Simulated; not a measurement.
**MgH (doublet): PBE-QIDH, RPA-PBE over a scan of the distance Mg1–H2, cc-pVQZ**

Aim: run MgH (doublet) with these functionals over a scan of the distance Mg1–H2, and hold them against the top wave-function level at the same points.

The runs use an electronic-structure code, Gaussian basis; cc-pVQZ, all electrons in the functionals, frozen cores in the correlation of double hybrids and RPA.

Plan: PBE-QIDH, RPA-PBE, at 1.380 Å; 1.550 Å; 1.744 Å; 1.947 Å; 2.140 Å; 2.379 Å; 2.859 Å; 3.259 Å; 3.872 Å; 4.665 Å; 5.972 Å.

24 further runs of the same task are left out: 8 for a known fault of the program, 15 that didn't finish, 1 set aside as unsound or not needed. Runs told in other sessions of the task aren't counted.

### Step 1. What is computed

The geometry derives from a PBE0/def2-TZVP stationary point (not a proven minimum). One bond is set to the value named and the two fragments are kept rigid.

2 atoms, charge 0, spin multiplicity 2.

Atoms are counted from 1 here; the program's logs count them from 0.

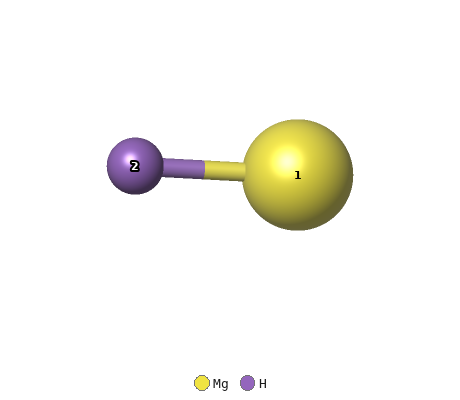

The structure; magnesium yellow, hydrogen purple; atoms are numbered from 1 in the order of the file.

No dispersion term is added.

The geometry shown and the zero of energy belong to the point 1.744 Å. The yardstick, FCI, and other wave-function levels (R restricted, U unrestricted, valence and pair active spaces) come from earlier runs.

### Step 2. PBE-QIDH, 1.380 Å

The input, in.yaml:

```yaml
crystal:
  periodic: [false, false, false]
  atoms:
    - {symbol: Mg, position_ang: [0.000000, 0.000000, 0.000000]}
    - {symbol: H, position_ang: [0.000000, 0.000000, 1.380000]}
basis:
  gaussian: {orbitals: cc-pVQZ}
magnetization: {spin_polarized: true, initial_magnetization: 1}
hamiltonian: {xc: {name: PBE-QIDH}}
correlation: {electrons: outside_noble_gas}
```

Started as:

```sh
> dft run in.yaml --threads 1 --pin off --events-out ev --progress --plain --max-ram 2393MiB
```

What it wrote:

```text
Functional definition: PBE-QIDH
  name "PBE-QIDH"
  cite "Brémond, Sancho-García, Pérez-Jiménez & Adamo, J. Chem. Phys. 141, 031101 (2014) doi:10.1063/1.4890314"
  cite "Perdew, Burke & Ernzerhof, Phys. Rev. Lett. 77, 3865 (1996) doi:10.1103/PhysRevLett.77.3865"
  parameter a = 3^(-1/3)
  parameter c = 1/3
  exchange = (1 - a)*pbe_x + a*exact_x
  correlation = (1 - c)*pbe_c + c*(mp2_os + mp2_ss)
499 factors; integrals over basis functions are off by at most 1.0e-3 eV
mean field evaluation 1: about -5452.3654 eV, gradient 5.6e0 eV
mean field evaluation 2: about -5452.3672 eV, gradient 5.6e0 eV
mean field evaluation 4: about -5452.7682 eV, gradient 5.8e-1 eV
mean field evaluation 8: about -5452.7835 eV, gradient 2.6e-2 eV
mean field evaluation 16: about -5452.7835 eV, gradient 4.6e-6 eV
mean field -5452.78353625 eV, -200.3860989277 hartree, gradient 4.6e-6 eV, S^2 0.753335; 0 other end points of the search recorded, 0 dependent functions left out
5 core orbitals not correlated: weight in the atoms' cores, before any rotation towards them, 1.000 or more for the frozen orbitals, at most 0.000 for the correlated occupied ones
reference -5452.78354988 eV, -200.3860994286 hartree; 2, 1 occupied and 82, 83 virtual orbitals, 499 factors
second order -1.03120558 eV of doubles, -0.00000000 eV of singles
Total energy: -5453.12728507 eV, -200.3987314640 hartree
```

It took 1.4 s on 1 thread of AMD EPYC 7B13, shared host.

From the report: ⟨S²⟩ of the determinant 0.753 (pure doublet: 0.75).

### Step 3. PBE-QIDH, 1.550 Å

in.yaml: that of step 2 with these lines changed.

```diff
@@ -4,3 +4,3 @@
     - {symbol: Mg, position_ang: [0.000000, 0.000000, 0.000000]}
-    - {symbol: H, position_ang: [0.000000, 0.000000, 1.380000]}
+    - {symbol: H, position_ang: [0.000000, 0.000000, 1.550000]}
 basis:
```

The command is unchanged.

What it wrote:

```text
Functional definition: PBE-QIDH
  name "PBE-QIDH"
  cite "Brémond, Sancho-García, Pérez-Jiménez & Adamo, J. Chem. Phys. 141, 031101 (2014) doi:10.1063/1.4890314"
  cite "Perdew, Burke & Ernzerhof, Phys. Rev. Lett. 77, 3865 (1996) doi:10.1103/PhysRevLett.77.3865"
  parameter a = 3^(-1/3)
  parameter c = 1/3
  exchange = (1 - a)*pbe_x + a*exact_x
  correlation = (1 - c)*pbe_c + c*(mp2_os + mp2_ss)
497 factors; integrals over basis functions are off by at most 1.1e-3 eV
mean field evaluation 1: about -5453.0028 eV, gradient 5.2e0 eV
mean field evaluation 2: about -5453.0043 eV, gradient 5.2e0 eV
mean field evaluation 4: about -5453.4162 eV, gradient 5.9e-1 eV
mean field evaluation 8: about -5453.4329 eV, gradient 3.1e-2 eV
mean field evaluation 16: about -5453.4329 eV, gradient 6.2e-6 eV
mean field -5453.43294473 eV, -200.4099642490 hartree, gradient 6.3e-6 eV, S^2 0.754547; 0 other end points of the search recorded, 0 dependent functions left out
5 core orbitals not correlated: weight in the atoms' cores, before any rotation towards them, 1.000 or more for the frozen orbitals, at most 0.000 for the correlated occupied ones
reference -5453.43295858 eV, -200.4099647581 hartree; 2, 1 occupied and 82, 83 virtual orbitals, 497 factors
second order -1.02422314 eV of doubles, -0.00000000 eV of singles
Total energy: -5453.77436629 eV, -200.4225112602 hartree
```

Wall time 1.4 s (1 thread of AMD EPYC 7B13, shared host).

From the report: ⟨S²⟩ of the determinant 0.755 (pure doublet: 0.75).

### Step 4. PBE-QIDH, 1.744 Å

in.yaml: that of step 3 with these lines changed.

```diff
@@ -4,3 +4,3 @@
     - {symbol: Mg, position_ang: [0.000000, 0.000000, 0.000000]}
-    - {symbol: H, position_ang: [0.000000, 0.000000, 1.550000]}
+    - {symbol: H, position_ang: [0.000000, 0.000000, 1.744200]}
 basis:
```

Same command.

What it wrote:

```text
Functional definition: PBE-QIDH
  name "PBE-QIDH"
  cite "Brémond, Sancho-García, Pérez-Jiménez & Adamo, J. Chem. Phys. 141, 031101 (2014) doi:10.1063/1.4890314"
  cite "Perdew, Burke & Ernzerhof, Phys. Rev. Lett. 77, 3865 (1996) doi:10.1103/PhysRevLett.77.3865"
  parameter a = 3^(-1/3)
  parameter c = 1/3
  exchange = (1 - a)*pbe_x + a*exact_x
  correlation = (1 - c)*pbe_c + c*(mp2_os + mp2_ss)
495 factors; integrals over basis functions are off by at most 1.1e-3 eV
mean field evaluation 1: about -5453.1497 eV, gradient 5.1e0 eV
mean field evaluation 2: about -5453.1510 eV, gradient 5.1e0 eV
mean field evaluation 4: about -5453.5843 eV, gradient 6.2e-1 eV
mean field evaluation 8: about -5453.6031 eV, gradient 4.6e-2 eV
mean field evaluation 16: about -5453.6032 eV, gradient 1.0e-5 eV
mean field -5453.60322506 eV, -200.4162219361 hartree, gradient 1.3e-6 eV, S^2 0.757801; 0 other end points of the search recorded, 0 dependent functions left out
5 core orbitals not correlated: weight in the atoms' cores, before any rotation towards them, 1.000 or more for the frozen orbitals, at most 0.000 for the correlated occupied ones
reference -5453.60323881 eV, -200.4162224414 hartree; 2, 1 occupied and 82, 83 virtual orbitals, 495 factors
second order -1.02286816 eV of doubles, -0.00000000 eV of singles
Total energy: -5453.94419487 eV, -200.4287523452 hartree
```

Wall time 1.5 s (1 thread of AMD EPYC 7B13, shared host).

From the report: ⟨S²⟩ of the determinant 0.758 (pure doublet: 0.75).

### Step 5. PBE-QIDH, 1.947 Å

in.yaml: that of step 4 with these lines changed.

```diff
@@ -4,3 +4,3 @@
     - {symbol: Mg, position_ang: [0.000000, 0.000000, 0.000000]}
-    - {symbol: H, position_ang: [0.000000, 0.000000, 1.744200]}
+    - {symbol: H, position_ang: [0.000000, 0.000000, 1.947000]}
 basis:
```

Launched as before.

What it wrote:

```text
Functional definition: PBE-QIDH
  name "PBE-QIDH"
  cite "Brémond, Sancho-García, Pérez-Jiménez & Adamo, J. Chem. Phys. 141, 031101 (2014) doi:10.1063/1.4890314"
  cite "Perdew, Burke & Ernzerhof, Phys. Rev. Lett. 77, 3865 (1996) doi:10.1103/PhysRevLett.77.3865"
  parameter a = 3^(-1/3)
  parameter c = 1/3
  exchange = (1 - a)*pbe_x + a*exact_x
  correlation = (1 - c)*pbe_c + c*(mp2_os + mp2_ss)
497 factors; integrals over basis functions are off by at most 1.2e-3 eV
mean field evaluation 1: about -5452.9698 eV, gradient 5.0e0 eV
mean field evaluation 2: about -5452.9705 eV, gradient 5.0e0 eV
mean field evaluation 4: about -5453.4327 eV, gradient 6.5e-1 eV
mean field evaluation 8: about -5453.4529 eV, gradient 6.1e-2 eV
mean field evaluation 16: about -5453.4532 eV, gradient 1.8e-5 eV
mean field -5453.45315515 eV, -200.4107069685 hartree, gradient 2.1e-6 eV, S^2 0.766147; 0 other end points of the search recorded, 0 dependent functions left out
5 core orbitals not correlated: weight in the atoms' cores, before any rotation towards them, 1.000 or more for the frozen orbitals, at most 0.000 for the correlated occupied ones
reference -5453.45316881 eV, -200.4107074704 hartree; 2, 1 occupied and 82, 83 virtual orbitals, 497 factors
second order -1.02380130 eV of doubles, -0.00000000 eV of singles
Total energy: -5453.79443591 eV, -200.4232488051 hartree
```

It took 1.4 s on 1 thread of AMD EPYC 7B13, shared host.

From the report: ⟨S²⟩ of the determinant 0.766 (pure doublet: 0.75).

From 1.744 Å: +0.150 eV.

### Step 6. PBE-QIDH, 2.140 Å

in.yaml: that of step 5 with these lines changed.

```diff
@@ -4,3 +4,3 @@
     - {symbol: Mg, position_ang: [0.000000, 0.000000, 0.000000]}
-    - {symbol: H, position_ang: [0.000000, 0.000000, 1.947000]}
+    - {symbol: H, position_ang: [0.000000, 0.000000, 2.140000]}
 basis:
```

Same command.

What it wrote:

```text
Functional definition: PBE-QIDH
  name "PBE-QIDH"
  cite "Brémond, Sancho-García, Pérez-Jiménez & Adamo, J. Chem. Phys. 141, 031101 (2014) doi:10.1063/1.4890314"
  cite "Perdew, Burke & Ernzerhof, Phys. Rev. Lett. 77, 3865 (1996) doi:10.1103/PhysRevLett.77.3865"
  parameter a = 3^(-1/3)
  parameter c = 1/3
  exchange = (1 - a)*pbe_x + a*exact_x
  correlation = (1 - c)*pbe_c + c*(mp2_os + mp2_ss)
495 factors; integrals over basis functions are off by at most 1.1e-3 eV
mean field evaluation 1: about -5452.6599 eV, gradient 5.1e0 eV
mean field evaluation 2: about -5452.6606 eV, gradient 5.1e0 eV
mean field evaluation 4: about -5453.1580 eV, gradient 7.1e-1 eV
mean field evaluation 8: about -5453.1801 eV, gradient 3.4e-2 eV
mean field evaluation 16: about -5453.1802 eV, gradient 2.0e-5 eV
mean field -5453.18015802 eV, -200.4006745091 hartree, gradient 3.7e-6 eV, S^2 0.785094; 0 other end points of the search recorded, 0 dependent functions left out
5 core orbitals not correlated: weight in the atoms' cores, before any rotation towards them, 1.000 or more for the frozen orbitals, at most 0.000 for the correlated occupied ones
reference -5453.18017161 eV, -200.4006750084 hartree; 2, 1 occupied and 82, 83 virtual orbitals, 495 factors
second order -1.01239911 eV of doubles, -0.00000000 eV of singles
Total energy: -5453.51763798 eV, -200.4130766687 hartree
```

It took 1.5 s on 1 thread of AMD EPYC 7B13, shared host.

From the report: ⟨S²⟩ of the determinant 0.785 (pure doublet: 0.75).

From 1.744 Å: +0.427 eV.

### Step 7. PBE-QIDH, 2.379 Å

in.yaml: that of step 6 with these lines changed.

```diff
@@ -4,3 +4,3 @@
     - {symbol: Mg, position_ang: [0.000000, 0.000000, 0.000000]}
-    - {symbol: H, position_ang: [0.000000, 0.000000, 2.140000]}
+    - {symbol: H, position_ang: [0.000000, 0.000000, 2.379000]}
 basis:
```

Same command.

What it wrote:

```text
Functional definition: PBE-QIDH
  name "PBE-QIDH"
  cite "Brémond, Sancho-García, Pérez-Jiménez & Adamo, J. Chem. Phys. 141, 031101 (2014) doi:10.1063/1.4890314"
  cite "Perdew, Burke & Ernzerhof, Phys. Rev. Lett. 77, 3865 (1996) doi:10.1103/PhysRevLett.77.3865"
  parameter a = 3^(-1/3)
  parameter c = 1/3
  exchange = (1 - a)*pbe_x + a*exact_x
  correlation = (1 - c)*pbe_c + c*(mp2_os + mp2_ss)
495 factors; integrals over basis functions are off by at most 1.5e-3 eV
mean field evaluation 1: about -5452.2222 eV, gradient 5.2e0 eV
mean field evaluation 2: about -5452.2227 eV, gradient 5.2e0 eV
mean field evaluation 4: about -5452.7866 eV, gradient 9.0e-1 eV
mean field evaluation 8: about -5452.8232 eV, gradient 6.4e-2 eV
mean field evaluation 16: about -5452.8237 eV, gradient 1.7e-4 eV
mean field -5452.82365616 eV, -200.3875733073 hartree, gradient 4.9e-6 eV, S^2 0.829173; 0 other end points of the search recorded, 0 dependent functions left out
5 core orbitals not correlated: weight in the atoms' cores, before any rotation towards them, 1.000 or more for the frozen orbitals, at most 0.000 for the correlated occupied ones
reference -5452.82366966 eV, -200.3875738032 hartree; 2, 1 occupied and 82, 83 virtual orbitals, 495 factors
second order -0.95014291 eV of doubles, -0.00000000 eV of singles
Total energy: -5453.14038396 eV, -200.3992128392 hartree
```

It took 1.5 s on 1 thread of AMD EPYC 7B13, shared host.

From the report: ⟨S²⟩ of the determinant 0.829 (pure doublet: 0.75).

From 1.744 Å: +0.804 eV.

### Step 8. PBE-QIDH, 2.859 Å

in.yaml: that of step 7 with these lines changed.

```diff
@@ -4,3 +4,3 @@
     - {symbol: Mg, position_ang: [0.000000, 0.000000, 0.000000]}
-    - {symbol: H, position_ang: [0.000000, 0.000000, 2.379000]}
+    - {symbol: H, position_ang: [0.000000, 0.000000, 2.859000]}
 basis:
```

Same command.

What it wrote:

```text
Functional definition: PBE-QIDH
  name "PBE-QIDH"
  cite "Brémond, Sancho-García, Pérez-Jiménez & Adamo, J. Chem. Phys. 141, 031101 (2014) doi:10.1063/1.4890314"
  cite "Perdew, Burke & Ernzerhof, Phys. Rev. Lett. 77, 3865 (1996) doi:10.1103/PhysRevLett.77.3865"
  parameter a = 3^(-1/3)
  parameter c = 1/3
  exchange = (1 - a)*pbe_x + a*exact_x
  correlation = (1 - c)*pbe_c + c*(mp2_os + mp2_ss)
491 factors; integrals over basis functions are off by at most 1.4e-3 eV
mean field evaluation 1: about -5451.4092 eV, gradient 5.5e0 eV
mean field evaluation 2: about -5451.4097 eV, gradient 5.5e0 eV
mean field evaluation 4: about -5452.2438 eV, gradient 1.5e0 eV
mean field evaluation 8: about -5452.3816 eV, gradient 1.6e-1 eV
mean field evaluation 16: about -5452.3846 eV, gradient 8.9e-4 eV
mean field evaluation 32: about -5451.5571 eV, gradient 3.7e0 eV
mean field -5452.38463240 eV, -200.3714394816 hartree, gradient 9.4e-6 eV, S^2 0.849515; 4 other end points of the search recorded, 0 dependent functions left out
5 core orbitals not correlated: weight in the atoms' cores, before any rotation towards them, 1.000 or more for the frozen orbitals, at most 0.000 for the correlated occupied ones
reference -5452.38464572 eV, -200.3714399713 hartree; 2, 1 occupied and 82, 83 virtual orbitals, 491 factors
second order -0.81954768 eV of doubles, -0.00000000 eV of singles
Total energy: -5452.65782828 eV, -200.3814792452 hartree
```

It took 2 s on 1 thread of AMD EPYC 7B13, shared host.

From the report: ⟨S²⟩ of the determinant 0.850 (pure doublet: 0.75).

From 1.744 Å: +1.286 eV.

### Step 9. PBE-QIDH, 3.259 Å

in.yaml: that of step 8 with these lines changed.

```diff
@@ -4,3 +4,3 @@
     - {symbol: Mg, position_ang: [0.000000, 0.000000, 0.000000]}
-    - {symbol: H, position_ang: [0.000000, 0.000000, 2.859000]}
+    - {symbol: H, position_ang: [0.000000, 0.000000, 3.259000]}
 basis:
```

Same command.

What it wrote:

```text
Functional definition: PBE-QIDH
  name "PBE-QIDH"
  cite "Brémond, Sancho-García, Pérez-Jiménez & Adamo, J. Chem. Phys. 141, 031101 (2014) doi:10.1063/1.4890314"
  cite "Perdew, Burke & Ernzerhof, Phys. Rev. Lett. 77, 3865 (1996) doi:10.1103/PhysRevLett.77.3865"
  parameter a = 3^(-1/3)
  parameter c = 1/3
  exchange = (1 - a)*pbe_x + a*exact_x
  correlation = (1 - c)*pbe_c + c*(mp2_os + mp2_ss)
491 factors; integrals over basis functions are off by at most 1.3e-3 eV
mean field evaluation 1: about -5450.8638 eV, gradient 5.8e0 eV
mean field evaluation 2: about -5450.8642 eV, gradient 5.8e0 eV
mean field evaluation 4: about -5452.0546 eV, gradient 2.1e0 eV
mean field evaluation 8: about -5452.2695 eV, gradient 1.2e-1 eV
mean field evaluation 16: about -5452.2711 eV, gradient 7.3e-4 eV
mean field evaluation 32: about -5450.9983 eV, gradient 4.3e0 eV
mean field -5452.27107944 eV, -200.3672664875 hartree, gradient 1.2e-6 eV, S^2 0.789710; 4 other end points of the search recorded, 0 dependent functions left out
5 core orbitals not correlated: weight in the atoms' cores, before any rotation towards them, 1.000 or more for the frozen orbitals, at most 0.000 for the correlated occupied ones
reference -5452.27109217 eV, -200.3672669551 hartree; 2, 1 occupied and 82, 83 virtual orbitals, 491 factors
second order -0.81144823 eV of doubles, -0.00000000 eV of singles
Total energy: -5452.54157491 eV, -200.3772070125 hartree
```

It took 2.1 s on 1 thread of AMD EPYC 7B13, shared host.

From the report: ⟨S²⟩ of the determinant 0.790 (pure doublet: 0.75).

From 1.744 Å: +1.403 eV.

### Step 10. PBE-QIDH, 3.872 Å

in.yaml: that of step 9 with these lines changed.

```diff
@@ -4,3 +4,3 @@
     - {symbol: Mg, position_ang: [0.000000, 0.000000, 0.000000]}
-    - {symbol: H, position_ang: [0.000000, 0.000000, 3.259000]}
+    - {symbol: H, position_ang: [0.000000, 0.000000, 3.872000]}
 basis:
```

The command is unchanged.

What it wrote:

```text
Functional definition: PBE-QIDH
  name "PBE-QIDH"
  cite "Brémond, Sancho-García, Pérez-Jiménez & Adamo, J. Chem. Phys. 141, 031101 (2014) doi:10.1063/1.4890314"
  cite "Perdew, Burke & Ernzerhof, Phys. Rev. Lett. 77, 3865 (1996) doi:10.1103/PhysRevLett.77.3865"
  parameter a = 3^(-1/3)
  parameter c = 1/3
  exchange = (1 - a)*pbe_x + a*exact_x
  correlation = (1 - c)*pbe_c + c*(mp2_os + mp2_ss)
491 factors; integrals over basis functions are off by at most 1.3e-3 eV
mean field evaluation 1: about -5450.1885 eV, gradient 6.4e0 eV
mean field evaluation 2: about -5450.1888 eV, gradient 6.4e0 eV
mean field evaluation 4: about -5451.9975 eV, gradient 2.6e0 eV
mean field evaluation 8: about -5452.2400 eV, gradient 1.8e-1 eV
mean field evaluation 16: about -5452.2422 eV, gradient 2.3e-3 eV
mean field evaluation 32: about -5452.2419 eV, gradient 5.4e-2 eV
mean field -5452.24221985 eV, -200.3662059168 hartree, gradient 1.5e-6 eV, S^2 0.753662; 4 other end points of the search recorded, 0 dependent functions left out
5 core orbitals not correlated: weight in the atoms' cores, before any rotation towards them, 1.000 or more for the frozen orbitals, at most 0.000 for the correlated occupied ones
reference -5452.24223248 eV, -200.3662063812 hartree; 2, 1 occupied and 82, 83 virtual orbitals, 491 factors
second order -0.80772240 eV of doubles, -0.00000000 eV of singles
Total energy: -5452.51147328 eV, -200.3761007981 hartree
```

Wall time 2.3 s (1 thread of AMD EPYC 7B13, shared host).

From the report: ⟨S²⟩ of the determinant 0.754 (pure doublet: 0.75).

From 1.744 Å: +1.433 eV.

### Step 11. PBE-QIDH, 4.665 Å

in.yaml: that of step 10 with these lines changed.

```diff
@@ -4,3 +4,3 @@
     - {symbol: Mg, position_ang: [0.000000, 0.000000, 0.000000]}
-    - {symbol: H, position_ang: [0.000000, 0.000000, 3.872000]}
+    - {symbol: H, position_ang: [0.000000, 0.000000, 4.665000]}
 basis:
```

Same command.

What it wrote:

```text
Functional definition: PBE-QIDH
  name "PBE-QIDH"
  cite "Brémond, Sancho-García, Pérez-Jiménez & Adamo, J. Chem. Phys. 141, 031101 (2014) doi:10.1063/1.4890314"
  cite "Perdew, Burke & Ernzerhof, Phys. Rev. Lett. 77, 3865 (1996) doi:10.1103/PhysRevLett.77.3865"
  parameter a = 3^(-1/3)
  parameter c = 1/3
  exchange = (1 - a)*pbe_x + a*exact_x
  correlation = (1 - c)*pbe_c + c*(mp2_os + mp2_ss)
491 factors; integrals over basis functions are off by at most 1.2e-3 eV
mean field evaluation 1: about -5449.3392 eV, gradient 7.2e0 eV
mean field evaluation 2: about -5449.3393 eV, gradient 7.2e0 eV
mean field evaluation 4: about -5452.0028 eV, gradient 3.0e0 eV
mean field evaluation 8: about -5452.2401 eV, gradient 1.3e-1 eV
mean field evaluation 16: about -5452.2408 eV, gradient 1.9e-3 eV
mean field evaluation 32: about -5452.2404 eV, gradient 5.4e-2 eV
mean field -5452.24080340 eV, -200.3661538634 hartree, gradient 1.9e-6 eV, S^2 0.750109; 4 other end points of the search recorded, 0 dependent functions left out
5 core orbitals not correlated: weight in the atoms' cores, before any rotation towards them, 1.000 or more for the frozen orbitals, at most 0.000 for the correlated occupied ones
reference -5452.24081644 eV, -200.3661543425 hartree; 2, 1 occupied and 82, 83 virtual orbitals, 491 factors
second order -0.79963098 eV of doubles, -0.00000000 eV of singles
Total energy: -5452.50736010 eV, -200.3759496413 hartree
```

Wall time 2.2 s (1 thread of AMD EPYC 7B13, shared host).

From the report: ⟨S²⟩ of the determinant 0.750 (pure doublet: 0.75).

From 1.744 Å: +1.437 eV.

### Step 12. PBE-QIDH, 5.972 Å

in.yaml: that of step 11 with these lines changed.

```diff
@@ -4,3 +4,3 @@
     - {symbol: Mg, position_ang: [0.000000, 0.000000, 0.000000]}
-    - {symbol: H, position_ang: [0.000000, 0.000000, 4.665000]}
+    - {symbol: H, position_ang: [0.000000, 0.000000, 5.972000]}
 basis:
```

The command is unchanged.

What it wrote:

```text
Functional definition: PBE-QIDH
  name "PBE-QIDH"
  cite "Brémond, Sancho-García, Pérez-Jiménez & Adamo, J. Chem. Phys. 141, 031101 (2014) doi:10.1063/1.4890314"
  cite "Perdew, Burke & Ernzerhof, Phys. Rev. Lett. 77, 3865 (1996) doi:10.1103/PhysRevLett.77.3865"
  parameter a = 3^(-1/3)
  parameter c = 1/3
  exchange = (1 - a)*pbe_x + a*exact_x
  correlation = (1 - c)*pbe_c + c*(mp2_os + mp2_ss)
491 factors; integrals over basis functions are off by at most 2.0e-3 eV
mean field evaluation 1: about -5447.2422 eV, gradient 8.5e0 eV
mean field evaluation 2: about -5447.2422 eV, gradient 8.5e0 eV
mean field evaluation 4: about -5446.6390 eV, gradient 8.1e0 eV
mean field evaluation 8: about -5452.2343 eV, gradient 5.6e-1 eV
mean field evaluation 16: about -5452.2408 eV, gradient 6.4e-4 eV
mean field evaluation 32: about -5452.2402 eV, gradient 6.8e-2 eV
mean field evaluation 64: about -5448.2200 eV, gradient 4.8e0 eV
mean field -5452.24077689 eV, -200.3661528891 hartree, gradient 7.0e-6 eV, S^2 0.750001; 3 other end points of the search recorded, 0 dependent functions left out
5 core orbitals not correlated: weight in the atoms' cores, before any rotation towards them, 1.000 or more for the frozen orbitals, at most 0.000 for the correlated occupied ones
reference -5452.24079109 eV, -200.3661534108 hartree; 2, 1 occupied and 82, 83 virtual orbitals, 491 factors
second order -0.79658228 eV of doubles, -0.00000000 eV of singles
Total energy: -5452.50631851 eV, -200.3759113637 hartree
```

Run time: 3.5 s. Hardware: 1 thread of AMD EPYC 7B13, shared host.

From the report: ⟨S²⟩ of the determinant 0.750 (pure doublet: 0.75).

From 1.744 Å: +1.438 eV.

(Part 1 of 2 ends here.)
